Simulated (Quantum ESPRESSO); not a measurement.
# TiC: X-ray emission and the states behind it

TiC (space group Fm3̄m, No. 225); a = 4.319 Å. A PBE calculation by Quantum ESPRESSO (a plane-wave cutoff of 544 eV and 18 × 18 × 18 k-points). Each emission line was made from the density of states around the emitting atom, broadened by 0.3 eV (Gaussian, full width), by the core hole's lifetime and by 0.05 eV more for each eV of depth, for the lifetime of the hole that is left in the band, without transition matrix elements; energies count from the Fermi level, not from the core level.

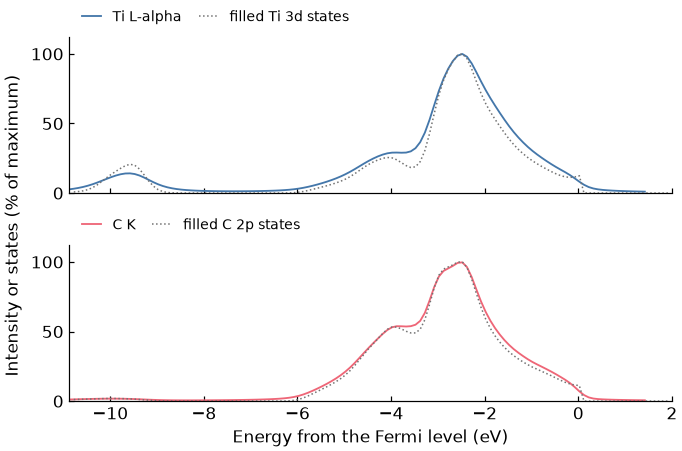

Maxima of at least 15 % of a line's height: Ti L-alpha at −2.5 eV; C K at −2.5 eV. Each line shows only some of the states around its own atom: Ti L-alpha the d states of Ti; C K the p states of C.

Measured cost of this study's runs, whether or not they are used above (PBE, TiC, 2 atoms, k-mesh 18×18×18, cutoff 544.2 eV), all on 4 MPI ranks of Arm Neoverse V1, shared host:

| program | run | wall time |
| --- | --- | --- |
| Quantum ESPRESSO's pw.x | SCF | 7.9 s |
| Quantum ESPRESSO's projwfc.x | projections | 1.7 s |

Each time is that of one step. Some steps read the files of earlier runs, which need not all be listed here.

[This study's Quantum ESPRESSO runs used version 7.5.]
